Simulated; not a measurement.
**CHClGe (singlet): correlated methods under varied settings at a displaced geometry (v2)**

Aim: run CHClGe (singlet) at one geometry under a spread of methods and options, and see what each costs and gives.

Method: the settings change from run to run; program: unnamed code, Gaussian basis.

15 further runs of the same task are left out: 1 for a mislabelled method, 6 that didn't finish, 8 set aside as unsound or not needed.

**1. What is computed**

The geometry is a PBE0/def2-TZVP stationary point (not a proven minimum) with its atoms shifted at random (size 0.100 Å). No spin-orbit coupling is included. The filled d shell of Ge may be among the frozen orbitals whatever the setting's name suggests; the logs give the count.

4 atoms, charge 0, spin multiplicity 1.

Atoms are counted from 1 here; the program's logs count them from 0.

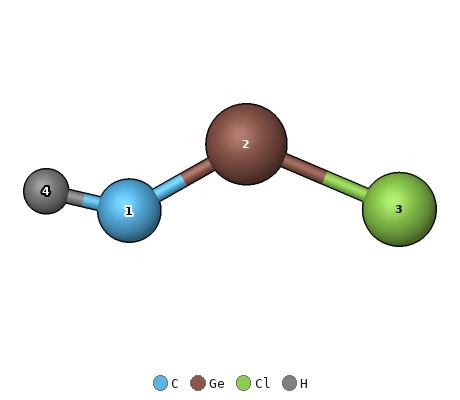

The structure; carbon blue, germanium brown, chlorine green, hydrogen grey; atoms are numbered from 1 in the order of the file.

Geometry (Å):

```
atom    x (Å)    y (Å)    z (Å)
  C1   0.1248  -0.7888   1.8207
 Ge2  -0.0401   0.2705   0.4506
 Cl3   0.0365  -0.2671  -1.6229
  H4   0.1196  -0.6979   2.9161
```

**2. MP2 on RHF/cc-pVDZ**

in.yaml reads:

```yaml
crystal:
  periodic: [false, false, false]
  atoms:
    - {symbol: C, position_ang: [0.124765, -0.788783, 1.820650]}
    - {symbol: Ge, position_ang: [-0.040109, 0.270489, 0.450577]}
    - {symbol: Cl, position_ang: [0.036511, -0.267143, -1.622893]}
    - {symbol: H, position_ang: [0.119620, -0.697943, 2.916093]}
basis:
  gaussian: {orbitals: cc-pVDZ}
magnetization: {spin_polarized: false}
hamiltonian: {pseudopotentials: {relativity: none}}
correlation: {method: mp2, electrons: outside_noble_gas}
accuracy: high
scf: {lower_state_search: full}
```

Launch:

```
$ dft run in.yaml --threads 1 --pin off --events-out ev --progress --plain --max-ram 2393MiB
```

What it wrote:

```text
Functional definition: HF
  name "HF"
  cite "Fock, Z. Phys. 61, 126 (1930) doi:10.1007/BF01340294"
  parent pbe
  exchange = exact_x
  correlation = 0
1345 factors; integrals over basis functions are off by at most 4.4e-9 eV
mean field evaluation 1: about -70016.8176 eV, gradient 2.6e1 eV
mean field evaluation 2: about -70016.8527 eV, gradient 2.6e1 eV
mean field evaluation 4: about -70019.3900 eV, gradient 2.9e0 eV
mean field evaluation 8: about -70019.5098 eV, gradient 9.5e-1 eV
mean field evaluation 16: about -70019.5443 eV, gradient 2.2e-8 eV
mean field -70019.54432831 eV, -2573.1707931135 hartree, gradient 6.6e-8 eV, S^2 0.000000; 1 other end points of the search recorded, 0 dependent functions left out; unrestricted orbitals would lower it
20 core orbitals not correlated: weight in the atoms' cores, before any rotation towards them, 0.998 or more for the frozen orbitals, at most 0.001 for the correlated occupied ones
reference -70019.54432831 eV, -2573.1707931135 hartree; 8, 8 occupied and 36, 36 virtual orbitals, 1345 factors
second order -9.38670155 eV of doubles, -0.00000000 eV of singles
Total energy: -70028.93102986 eV, -2573.5157480331 hartree
```

It took 2.6 s on 1 thread of Intel Xeon 6975P-C, shared host.

**3. CCSDT on RHF/STO-3G**

Changes to in.yaml since step 2:

```diff
@@ -8,7 +8,4 @@
 basis:
-  gaussian: {orbitals: cc-pVDZ}
+  gaussian: {orbitals: STO-3G}
 magnetization: {spin_polarized: false}
-hamiltonian: {pseudopotentials: {relativity: none}}
-correlation: {method: mp2, electrons: outside_noble_gas}
-accuracy: high
-scf: {lower_state_search: full}
+correlation: {method: ccsdt, electrons: outside_noble_gas, diis_vectors: 12}
```

The command is unchanged.

What it wrote:

```text
Functional definition: HF
  name "HF"
  cite "Fock, Z. Phys. 61, 126 (1930) doi:10.1007/BF01340294"
  parent pbe
  exchange = exact_x
  correlation = 0
494 factors; integrals over basis functions are off by at most 3.6e-8 eV
mean field evaluation 1: about -69229.7456 eV, gradient 1.2e1 eV
mean field evaluation 2: about -69229.7739 eV, gradient 1.2e1 eV
mean field evaluation 4: about -69230.6093 eV, gradient 3.6e0 eV
mean field evaluation 8: about -69230.7182 eV, gradient 3.9e-2 eV
mean field evaluation 16: about -69230.5827 eV, gradient 3.6e0 eV
mean field evaluation 32: about -69227.5758 eV, gradient 6.3e-4 eV
mean field -69230.71784920 eV, -2544.1819546920 hartree, gradient 9.5e-7 eV, S^2 0.000000; 1 other end points of the search recorded, 0 dependent functions left out; unrestricted orbitals would lower it
determinant -69230.71784920 eV, -2544.1819546920 hartree, with singles and doubles -69235.26720282 eV, -2544.3491403542 hartree
determinant -69227.57575705 eV, -2544.0664849353 hartree, with singles and doubles -69229.85837157 eV, -2544.1503694719 hartree
mean field evaluation 64: about -69230.6780 eV, gradient 7.7e-1 eV
mean field evaluation 96: about -69229.6800 eV, gradient 1.1e1 eV
mean field evaluation 128: about -69230.4375 eV, gradient 1.5e1 eV
unrestricted determinant -69232.40745030 eV, -2544.2440463872 hartree, S^2 1.4744
20 core orbitals not correlated, not the lowest: weight in the atoms' cores, before any rotation towards them, 0.902 or more for the frozen orbitals, at most 0.052 for the correlated occupied ones
reference -69230.71784920 eV, -2544.1819546920 hartree; 8, 8 occupied and 5, 5 virtual orbitals, 494 factors
second order -3.39541404 eV of doubles, -0.00000000 eV of singles
cycle   1  -3.55023368 eV  change   -1.5e-1 eV  update   1.8e-1
cycle   2  -4.15148425 eV  change   -6.0e-1 eV  update   9.5e-2
cycle   3  -4.69080177 eV  change   -5.4e-1 eV  update   7.6e-2
cycle   4  -4.72291112 eV  change   -3.2e-2 eV  update   3.3e-2
cycle   5  -4.73989735 eV  change   -1.7e-2 eV  update   1.9e-2
cycle   6  -4.78891894 eV  change   -4.9e-2 eV  update   9.2e-3
cycle   7  -4.80731564 eV  change   -1.8e-2 eV  update   5.7e-3
cycle   8  -4.79429225 eV  change    1.3e-2 eV  update   2.2e-3
cycle   9  -4.79965192 eV  change   -5.4e-3 eV  update   1.3e-3
cycle  10  -4.80399026 eV  change   -4.3e-3 eV  update   6.2e-4
cycle  11  -4.80377611 eV  change    2.1e-4 eV  update   2.9e-4
cycle  12  -4.80279740 eV  change    9.8e-4 eV  update   1.4e-4
cycle  13  -4.80285862 eV  change   -6.1e-5 eV  update   7.3e-5
cycle  14  -4.80297240 eV  change   -1.1e-4 eV  update   4.0e-5
cycle  15  -4.80290398 eV  change    6.8e-5 eV  update   1.4e-5
cycle  16  -4.80291179 eV  change   -7.8e-6 eV  update   6.7e-6
cycle  17  -4.80290839 eV  change    3.4e-6 eV  update   2.9e-6
cycle  18  -4.80290966 eV  change   -1.3e-6 eV  update   1.2e-6
Total energy: -69235.52075886 eV, -2544.3584583665 hartree
```

It took 2.2 s on 1 thread of Intel Xeon 6975P-C, shared host.

From the report: correlation -4.8029 eV; T1 0.070; largest double amplitude 0.27.

**4. CCSD(T) on UHF/cc-pVDZ**

Changes to in.yaml since step 3:

```diff
@@ -8,4 +8,5 @@
 basis:
-  gaussian: {orbitals: STO-3G}
-magnetization: {spin_polarized: false}
-correlation: {method: ccsdt, electrons: outside_noble_gas, diis_vectors: 12}
+  gaussian: {orbitals: cc-pVDZ, fitting: {mean_field: def2-universal-jkfit}}
+magnetization: {spin_polarized: true, initial_magnetization: 0}
+correlation: {method: ccsd_t, electrons: outside_noble_gas}
+scf: {lower_state_search: off}
```

The command is unchanged.

What it wrote:

```text
Functional definition: HF
  name "HF"
  cite "Fock, Z. Phys. 61, 126 (1930) doi:10.1007/BF01340294"
  parent pbe
  exchange = exact_x
  correlation = 0
these checks for a lower state are left out or cut short: stability, starts, cluster_reference, orbital_swaps, neighbouring_geometries, increment
487 factors; integrals over basis functions are off by at most 2.7e-1 eV
mean field evaluation 1: about -70016.8493 eV, gradient 1.8e1 eV
mean field evaluation 2: about -70017.0946 eV, gradient 1.9e1 eV
mean field evaluation 4: about -70019.4772 eV, gradient 1.2e0 eV
mean field evaluation 8: about -70019.5416 eV, gradient 1.7e-3 eV
mean field evaluation 16: about -70019.5416 eV, gradient 1.3e-4 eV
mean field -70019.54158352 eV, -2573.1706922445 hartree, gradient 8.6e-6 eV, S^2 0.000000; 0 other end points of the search recorded, 0 dependent functions left out
20 core orbitals not correlated: weight in the atoms' cores, before any rotation towards them, 0.998 or more for the frozen orbitals, at most 0.001 for the correlated occupied ones
reference -70019.54158352 eV, -2573.1706922445 hartree; 8, 8 occupied and 36, 36 virtual orbitals, 487 factors
second order -9.38524803 eV of doubles, -0.00000000 eV of singles
cycle   1  -9.78400090 eV  change   -4.0e-1 eV  update   1.5e-1
cycle   2  -10.20824465 eV  change   -4.2e-1 eV  update   6.1e-2
cycle   3  -10.42931713 eV  change   -2.2e-1 eV  update   5.1e-2
cycle   4  -10.46438456 eV  change   -3.5e-2 eV  update   2.3e-2
cycle   5  -10.46787607 eV  change   -3.5e-3 eV  update   1.2e-2
cycle   6  -10.47043934 eV  change   -2.6e-3 eV  update   3.5e-3
cycle   7  -10.47069328 eV  change   -2.5e-4 eV  update   1.5e-3
cycle   8  -10.47103656 eV  change   -3.4e-4 eV  update   7.3e-4
cycle   9  -10.47111798 eV  change   -8.1e-5 eV  update   3.2e-4
cycle  10  -10.47095219 eV  change    1.7e-4 eV  update   1.1e-4
cycle  11  -10.47095301 eV  change   -8.1e-7 eV  update   5.3e-5
cycle  12  -10.47096102 eV  change   -8.0e-6 eV  update   2.4e-5
cycle  13  -10.47097049 eV  change   -9.5e-6 eV  update   1.3e-5
perturbative correction -0.54153297 eV, -0.0199009695 hartree
Total energy: -70030.55408698 eV, -2573.5753942820 hartree
Checks for a lower state left out: stability, starts, cluster_reference, orbital_swaps, neighbouring_geometries, increment
```

It took 2.8 s on 1 thread of Intel Xeon 6975P-C, shared host.

From the report: ⟨S²⟩ of the determinant 0.000 (pure singlet: 0.00); correlation -11.0125 eV; T1 0.053; largest double amplitude 0.17.

**5. HF/cc-pVDZ**

in.yaml reads:

```yaml
crystal:
  periodic: [false, false, false]
  atoms:
    - {symbol: C, position_ang: [0.124765, -0.788783, 1.820650]}
    - {symbol: Ge, position_ang: [-0.040109, 0.270489, 0.450577]}
    - {symbol: Cl, position_ang: [0.036511, -0.267143, -1.622893]}
    - {symbol: H, position_ang: [0.119620, -0.697943, 2.916093]}
basis:
  gaussian: {orbitals: cc-pVDZ}
magnetization: {spin_polarized: false}
hamiltonian: {xc: hf}
output: {orbitals: {seedname: orbitals}}
```

The command is unchanged.

What it wrote:

```text
Functional definition: HF
  name "HF"
  cite "Fock, Z. Phys. 61, 126 (1930) doi:10.1007/BF01340294"
  parent pbe
  exchange = exact_x
  correlation = 0
700 factors; integrals over basis functions are off by at most 7.5e-4 eV
mean field evaluation 1: about -70016.8432 eV, gradient 2.6e1 eV
mean field evaluation 2: about -70016.8500 eV, gradient 2.6e1 eV
mean field evaluation 4: about -70019.3900 eV, gradient 2.9e0 eV
mean field evaluation 8: about -70019.5436 eV, gradient 1.4e-1 eV
mean field evaluation 16: about -70016.9661 eV, gradient 4.9e-1 eV
mean field -70019.54407491 eV, -2573.1707838012 hartree, gradient 1.9e-5 eV, S^2 0.000000; 0 other end points of the search recorded, 0 dependent functions left out
reference -70019.54407491 eV, -2573.1707838012 hartree; 28, 28 occupied and 36, 36 virtual orbitals, 700 factors
Total energy: -70019.54407491 eV, -2573.1707838012 hartree
```

It took 1.1 s on 1 thread of Intel Xeon 6975P-C, shared host.

**6. HF/cc-pVDZ**

Changes to in.yaml since step 5:

```diff
@@ -11,2 +11,2 @@
 hamiltonian: {xc: hf}
-output: {orbitals: {seedname: orbitals}}
+output: {forces: true, orbitals: {seedname: orbitals}}
```

Launched as before.

What it wrote:

```text
Functional definition: HF
  name "HF"
  cite "Fock, Z. Phys. 61, 126 (1930) doi:10.1007/BF01340294"
  parent pbe
  exchange = exact_x
  correlation = 0
700 factors; integrals over basis functions are off by at most 7.5e-4 eV
mean field evaluation 1: about -70016.8432 eV, gradient 2.6e1 eV
mean field evaluation 2: about -70016.8500 eV, gradient 2.6e1 eV
mean field evaluation 4: about -70019.3900 eV, gradient 2.9e0 eV
mean field evaluation 8: about -70019.5436 eV, gradient 1.4e-1 eV
mean field evaluation 16: about -70016.9661 eV, gradient 4.9e-1 eV
mean field -70019.54407491 eV, -2573.1707838012 hartree, gradient 1.9e-5 eV, S^2 0.000000; 0 other end points of the search recorded, 0 dependent functions left out
the calculation of the forces begins
reference -70019.54407491 eV, -2573.1707838012 hartree; 28, 28 occupied and 36, 36 virtual orbitals, 700 factors
Total energy: -70019.54407491 eV, -2573.1707838012 hartree
Atom 0 at     0.124765    -0.788783     1.820650 Å, force     0.054116    -0.299646     1.067109 eV/Å
Atom 1 at    -0.040109     0.270489     0.450577 Å, force    -0.148224     0.957794    -0.331142 eV/Å
Atom 2 at     0.036511    -0.267143    -1.622893 Å, force     0.051182    -0.338268    -0.186154 eV/Å
Atom 3 at     0.119620    -0.697943     2.916093 Å, force     0.042927    -0.319881    -0.549812 eV/Å
Dipole moment:    -0.008759     0.079541     0.271809 e Å
```

It took 1.7 s on 1 thread of Intel Xeon 6975P-C, shared host.

[end of part 1 of 2]
